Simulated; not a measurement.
## Molecular dynamics of C₂H₇NOSi (part 1 of 2)

System: C₂H₇NOSi.
Method: RKS revPBE-d3bj/def2-SVP.

The geometry comes from this level: PBE0-D4/def2-TZVP. Figures and captions count atoms from 1; the log counts them from 0 in places.

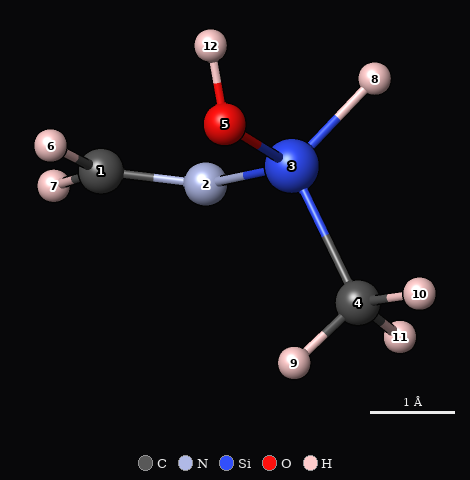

*The structure as given in the input (ball-and-stick view, seen at a tilt; atoms are numbered from 1 in the order of the input).*

Bond lengths as drawn: C–H 1.09 to 1.10 Å, C–N 1.26 Å, C–Si 1.85 Å, H–O 0.96 Å, H–Si 1.49 Å, N–Si 1.74 Å and O–Si 1.65 Å.

Input:
```yaml
crystal:
  periodic: [false, false, false]
  atoms:
    - {symbol: C, position_ang: [-1.468938, 1.480850, 0.706738]}
    - {symbol: N, position_ang: [-1.270137, 0.511931, -0.068347]}
    - {symbol: Si, position_ang: [0.280702, -0.068261, -0.598813]}
    - {symbol: C, position_ang: [0.488799, -1.799916, 0.020623]}
    - {symbol: O, position_ang: [1.560252, 0.811246, -0.029645]}
    - {symbol: H, position_ang: [-0.666103, 2.096524, 1.141888]}
    - {symbol: H, position_ang: [-2.489151, 1.762745, 0.995129]}
    - {symbol: H, position_ang: [0.243556, 0.016273, -2.083362]}
    - {symbol: H, position_ang: [0.549708, -1.806196, 1.111797]}
    - {symbol: H, position_ang: [1.404746, -2.244093, -0.374637]}
    - {symbol: H, position_ang: [-0.358781, -2.419867, -0.278117]}
    - {symbol: H, position_ang: [1.802347, 1.603664, -0.509254]}
basis:
  gaussian: {orbitals: def2-SVP}
hamiltonian: {xc: {name: revPBE}, dispersion: d3bj}
md: {timestep: 1 fs, n_steps: 20, ensemble: nvt_nose_hoover, temperature: 500, initial_velocities: maxwell_boltzmann, seed: 503}
```

Hardware: 4 threads of Intel Xeon, 15 GiB of memory available, shared host.

Launched with:
```bash
dft run in.yaml --threads 4 --pin off --events-out ev --progress --plain --max-ram 10444MiB
```

What the program printed:
```
Functional definition: revPBE
  name "revPBE"
  cite "Zhang & Yang, Phys. Rev. Lett. 80, 890 (1998) doi:10.1103/PhysRevLett.80.890"
  cite "Perdew, Burke & Ernzerhof, Phys. Rev. Lett. 77, 3865 (1996) doi:10.1103/PhysRevLett.77.3865"
  parameter kappa = 1.245
  parameter beta = 0.06672455060314922
  exchange = pbe_x(kappa = kappa, mu = beta*pi^2/3)
  correlation = pbe_c(beta = beta)
1233 factors; their error is unknown
mean field evaluation 1: about -13579.2082 eV, gradient 8.2e1 eV
mean field evaluation 2: about -13549.9309 eV, gradient 1.4e2 eV
mean field evaluation 4: about -13593.3902 eV, gradient 1.2e1 eV
mean field evaluation 8: about -13593.7227 eV, gradient 2.0e-1 eV
mean field evaluation 16: about -13593.6532 eV, gradient 4.1e-4 eV
mean field -13593.65320089 eV, -499.5575410237 hartree, gradient 5.9e-5 eV, S^2 0.000000; 0 other end points of the search recorded, 0 dependent functions left out
the calculation of the forces begins
reference -13593.65324477 eV, -499.5575426362 hartree; 24, 24 occupied and 85, 85 virtual orbitals, 1233 factors
md step     0: t =     0.00 fs  T =   500.0 K  F+E_penalty+E_count = -13594.26665500 eV  E_kin = 0.646300 eV  conserved = -13593.62035501 eV  (29 SCF iters)
these checks for a lower state are left out or cut short: starts, cluster_reference, orbital_swaps, neighbouring_geometries, increment
1233 factors; their error is unknown
mean field -13593.61104713 eV, -499.5559919014 hartree, gradient 1.5e-5 eV, S^2 0.000000; 0 other end points of the search recorded, 0 dependent functions left out
[... from here on the field's lines of each further geometry are left out, up to the last ...]
md step     1: t =     1.00 fs  T =   469.9 K  F+E_penalty+E_count = -13594.22549080 eV  E_kin = 0.607437 eV  conserved = -13593.61805424 eV  (31 SCF iters, 3 dispersion substeps)
md step     2: t =     2.00 fs  T =   429.6 K  F+E_penalty+E_count = -13594.17249549 eV  E_kin = 0.555317 eV  conserved = -13593.61718724 eV  (31 SCF iters, 3 dispersion substeps)
md step     3: t =     3.00 fs  T =   390.4 K  F+E_penalty+E_count = -13594.12217214 eV  E_kin = 0.504622 eV  conserved = -13593.61758124 eV  (31 SCF iters, 3 dispersion substeps)
md step     4: t =     4.00 fs  T =   351.9 K  F+E_penalty+E_count = -13594.07188650 eV  E_kin = 0.454918 eV  conserved = -13593.61704094 eV  (31 SCF iters, 3 dispersion substeps)
md step     5: t =     5.00 fs  T =   320.3 K  F+E_penalty+E_count = -13594.03000590 eV  E_kin = 0.414009 eV  conserved = -13593.61613168 eV  (31 SCF iters, 3 dispersion substeps)
md step     6: t =     6.00 fs  T =   304.1 K  F+E_penalty+E_count = -13594.00926504 eV  E_kin = 0.393069 eV  conserved = -13593.61641798 eV  (32 SCF iters, 3 dispersion substeps)
md step     7: t =     7.00 fs  T =   300.1 K  F+E_penalty+E_count = -13594.00524070 eV  E_kin = 0.387974 eV  conserved = -13593.61760347 eV  (31 SCF iters, 3 dispersion substeps)
md step     8: t =     8.00 fs  T =   296.8 K  F+E_penalty+E_count = -13594.00091837 eV  E_kin = 0.383586 eV  conserved = -13593.61781290 eV  (31 SCF iters, 3 dispersion substeps)
md step     9: t =     9.00 fs  T =   291.7 K  F+E_penalty+E_count = -13593.99311638 eV  E_kin = 0.377053 eV  conserved = -13593.61671766 eV  (31 SCF iters, 3 dispersion substeps)
md step    10: t =    10.00 fs  T =   293.8 K  F+E_penalty+E_count = -13593.99579879 eV  E_kin = 0.379824 eV  conserved = -13593.61683259 eV  (32 SCF iters, 3 dispersion substeps)
md step    11: t =    11.00 fs  T =   301.6 K  F+E_penalty+E_count = -13594.00701207 eV  E_kin = 0.389812 eV  conserved = -13593.61829790 eV  (32 SCF iters, 3 dispersion substeps)
md step    12: t =    12.00 fs  T =   302.5 K  F+E_penalty+E_count = -13594.00777406 eV  E_kin = 0.391049 eV  conserved = -13593.61809684 eV  (32 SCF iters, 3 dispersion substeps)
md step    13: t =    13.00 fs  T =   297.9 K  F+E_penalty+E_count = -13594.00029757 eV  E_kin = 0.385128 eV  conserved = -13593.61684478 eV  (32 SCF iters, 3 dispersion substeps)
md step    14: t =    14.00 fs  T =   299.2 K  F+E_penalty+E_count = -13594.00157071 eV  E_kin = 0.386682 eV  conserved = -13593.61689768 eV  (31 SCF iters, 3 dispersion substeps)
md step    15: t =    15.00 fs  T =   306.7 K  F+E_penalty+E_count = -13594.01186828 eV  E_kin = 0.396488 eV  conserved = -13593.61776012 eV  (32 SCF iters, 3 dispersion substeps)
md step    16: t =    16.00 fs  T =   311.9 K  F+E_penalty+E_count = -13594.01858723 eV  E_kin = 0.403151 eV  conserved = -13593.61822552 eV  (32 SCF iters, 3 dispersion substeps)
md step    17: t =    17.00 fs  T =   309.1 K  F+E_penalty+E_count = -13594.01414341 eV  E_kin = 0.399506 eV  conserved = -13593.61786871 eV  (32 SCF iters, 3 dispersion substeps)
md step    18: t =    18.00 fs  T =   302.3 K  F+E_penalty+E_count = -13594.00395795 eV  E_kin = 0.390690 eV  conserved = -13593.61696554 eV  (29 SCF iters, 3 dispersion substeps)
md step    19: t =    19.00 fs  T =   300.4 K  F+E_penalty+E_count = -13594.00098707 eV  E_kin = 0.388237 eV  conserved = -13593.61693870 eV  (32 SCF iters, 3 dispersion substeps)
the calculation of the forces begins
reference -13593.39325802 eV, -499.5479882992 hartree; 24, 24 occupied and 85, 85 virtual orbitals, 1233 factors
1233 factors; their error is unknown
mean field evaluation 192: about -13593.4643 eV, gradient 4.1e-2 eV
mean field -13593.39321368 eV, -499.5479866699 hartree, gradient 2.0e-5 eV, S^2 0.000000; 1 other end points of the search recorded, 0 dependent functions left out
the calculation of the forces begins
reference -13593.39325802 eV, -499.5479882992 hartree; 24, 24 occupied and 85, 85 virtual orbitals, 1233 factors
md step    20: t =    20.00 fs  T =   303.5 K  F+E_penalty+E_count = -13594.00562701 eV  E_kin = 0.392275 eV  conserved = -13593.61806476 eV  (31 SCF iters, 3 dispersion substeps)
```

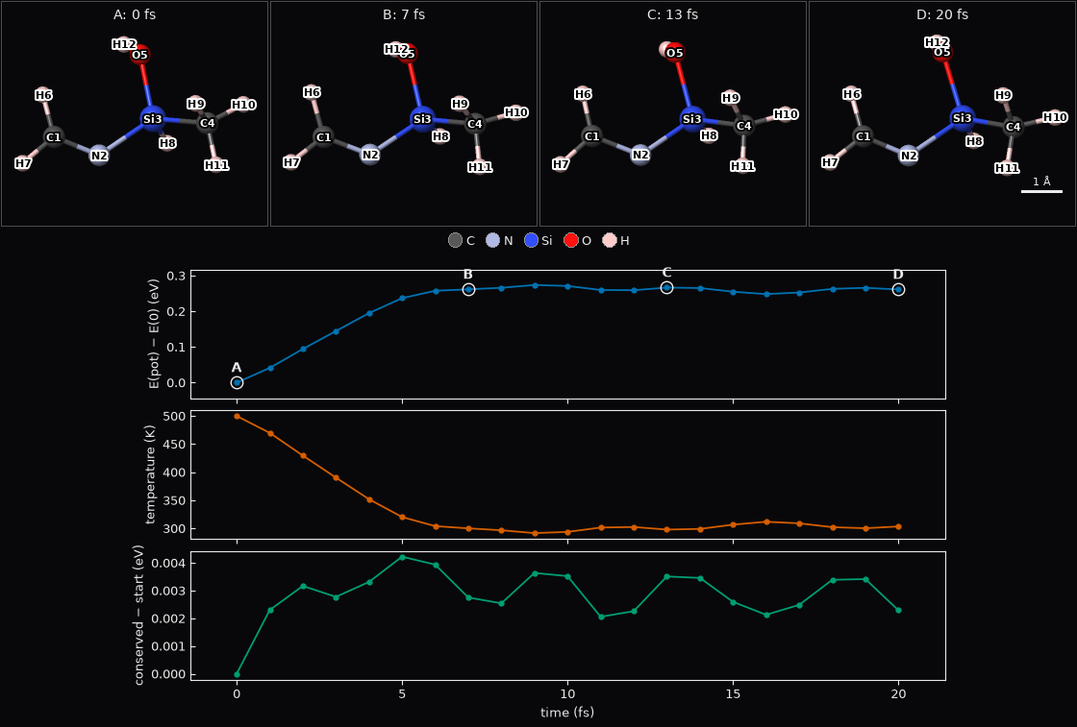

*Frames of the molecular dynamics (ball-and-stick, seen at a tilt) above the curves, on which the letters mark them.*

The trajectory kept here has 21 frames over 20 fs. The temperature starts at 500 K, ranges from 292 to 500 K and averages 303 K over the second half. The potential energy ends 0.261 eV above its first value. The conserved quantity stays within 0.0042 eV. After an unweighted best fit of the last frame on the first, the root-mean-square displacement is 0.21 Å, and H11 has moved furthest (0.36 Å).

```
Total energy: -13594.00567135 eV, -499.5704940739 hartree
Atom 0 at    -1.440072     1.452473     0.710691 Å, force     0.987743     1.940920     0.092679 eV/Å
Atom 1 at    -1.283819     0.425065     0.008917 Å, force     0.715513    -1.351890    -1.543648 eV/Å
Atom 2 at     0.328498    -0.079884    -0.678473 Å, force    -0.331886     0.556360     1.575651 eV/Å
Atom 3 at     0.378727    -1.821351     0.030203 Å, force    -0.079485     0.231251    -0.668594 eV/Å
Atom 4 at     1.554094     0.930122     0.043268 Å, force    -0.660529    -0.956194    -0.480922 eV/Å
Atom 5 at    -0.582879     2.178311     0.972329 Å, force    -0.615163    -0.527351     0.090705 eV/Å
Atom 6 at    -2.451200     1.812456     0.935915 Å, force    -0.589113     0.074115     0.604625 eV/Å
Atom 7 at     0.315537     0.104270    -2.160238 Å, force    -0.038456     0.002770    -0.140259 eV/Å
Atom 8 at     0.767480    -1.655004     1.029057 Å, force    -0.233315     0.134203     1.129746 eV/Å
Atom 9 at     1.114183    -2.532628    -0.358045 Å, force     0.020325    -0.363258    -0.666055 eV/Å
Atom 10 at    -0.677815    -2.200876     0.020218 Å, force     0.636645    -0.022363     0.167269 eV/Å
Atom 11 at     1.924805     1.540179    -0.608491 Å, force     0.187721     0.281437    -0.161197 eV/Å
Dipole moment:     0.220979     0.140596    -0.177260 e Å
```

Trajectory as extended XYZ (Å, eV, eV/Å), 17 of the 21 frames kept, from step=0 to step=20:
```
12
Properties=species:S:1:pos:R:3:forces:R:3 step=0 time_fs=0.0 energy=-13594.26665 temperature=500.0
C    -1.4689    1.4808    0.7067   -0.1643   0.5331   0.4362
N    -1.2701    0.5119   -0.0683   -0.4274  -0.8780  -0.6563
Si    0.2807   -0.0683   -0.5988   -0.2092  -0.4669  -0.5744
C     0.4888   -1.7999    0.0206   -0.0438   0.0782  -0.0440
O     1.5603    0.8112   -0.0296    0.8303   0.0699   0.8163
H    -0.6661    2.0965    1.1419    0.4543   0.4162   0.2886
H    -2.4892    1.7627    0.9951   -0.6097   0.2262   0.2211
H     0.2436    0.0163   -2.0834   -0.0425  -0.0246  -0.3522
H     0.5497   -1.8062    1.1118    0.0289  -0.0008   0.5481
H     1.4047   -2.2441   -0.3746    0.4660  -0.2264  -0.1991
H    -0.3588   -2.4199   -0.2781   -0.4302  -0.3172  -0.1440
H     1.8023    1.6037   -0.5093    0.1476   0.5903  -0.3403
12
Properties=species:S:1:pos:R:3:forces:R:3 step=1 time_fs=1.0 energy=-13594.22549 temperature=469.9
C    -1.4639    1.4780    0.6978   -1.0013   0.9901   1.1307
N    -1.2669    0.5070   -0.0584   -0.3072  -1.3597  -1.2582
Si    0.2806   -0.0688   -0.6031   -0.0270  -0.4177  -0.2850
C     0.4848   -1.7959    0.0187    0.3076   0.1224   0.5217
O     1.5593    0.8164   -0.0249    0.6303  -0.2129   0.9236
H    -0.6822    2.0820    1.1604    0.8148   0.6229   0.3235
H    -2.4917    1.7681    1.0076   -0.2643   0.0722   0.0028
H     0.2818    0.0205   -2.0771   -0.1304   0.0003  -0.5439
H     0.5305   -1.7852    1.1281    0.1815  -0.0310  -0.0408
H     1.3823   -2.2692   -0.3999    0.3624  -0.1091   0.0170
H    -0.3639   -2.4080   -0.2482   -0.8269  -0.5216  -0.3003
H     1.7914    1.5888   -0.5312    0.2603   0.8441  -0.4910
12
Properties=species:S:1:pos:R:3:forces:R:3 step=2 time_fs=2.0 energy=-13594.17250 temperature=429.6
C    -1.4597    1.4759    0.6898   -1.5355   1.4977   1.8321
N    -1.2639    0.5011   -0.0493   -0.2296  -1.6908  -1.7201
Si    0.2805   -0.0695   -0.6075    0.1570  -0.3533  -0.0958
C     0.4810   -1.7917    0.0171    0.4642  -0.0992   0.8552
O     1.5586    0.8214   -0.0197    0.5815  -0.0022   0.7006
H    -0.6905    2.0734    1.1820    0.8966   0.6291   0.2205
H    -2.4969    1.7741    1.0201    0.0910  -0.0768  -0.2205
H     0.3188    0.0248   -2.0760   -0.2079   0.0173  -0.6313
H     0.5130   -1.7646    1.1441    0.3279  -0.0783  -0.5537
H     1.3633   -2.2953   -0.4251    0.1483   0.0708   0.2744
H    -0.3770   -2.4012   -0.2212   -0.9077  -0.5074  -0.3457
H     1.7830    1.5820   -0.5579    0.2141   0.5930  -0.3155
12
Properties=species:S:1:pos:R:3:forces:R:3 step=4 time_fs=4.0 energy=-13594.07189 temperature=351.9
C    -1.4552    1.4756    0.6786   -1.4278   2.1046   2.8398
N    -1.2583    0.4858   -0.0348   -0.2763  -1.6033  -2.0024
Si    0.2806   -0.0712   -0.6163    0.5462  -0.1848  -0.0703
C     0.4744   -1.7841    0.0161   -0.1052  -1.0671   0.7435
O     1.5585    0.8318   -0.0082    0.6218   0.9245  -0.2735
H    -0.6832    2.0726    1.2291    0.3834   0.1790  -0.3622
H    -2.5020    1.7830    1.0370    0.4711  -0.2400  -0.5141
H     0.3861    0.0339   -2.0916   -0.3476   0.0183  -0.4381
H     0.4887   -1.7260    1.1571    0.5558  -0.1824  -0.9341
H     1.3275   -2.3436   -0.4651   -0.2193   0.4028   0.6960
H    -0.4266   -2.3998   -0.1766   -0.1648   0.0943  -0.2260
H     1.7710    1.5803   -0.6163   -0.0374  -0.4458   0.5414
```

Run time: the run behind this (12 atoms in its input) took 17 s (wall time) on 4 threads of Intel Xeon 6975P-C. The machine was shared, and the program was a development build.
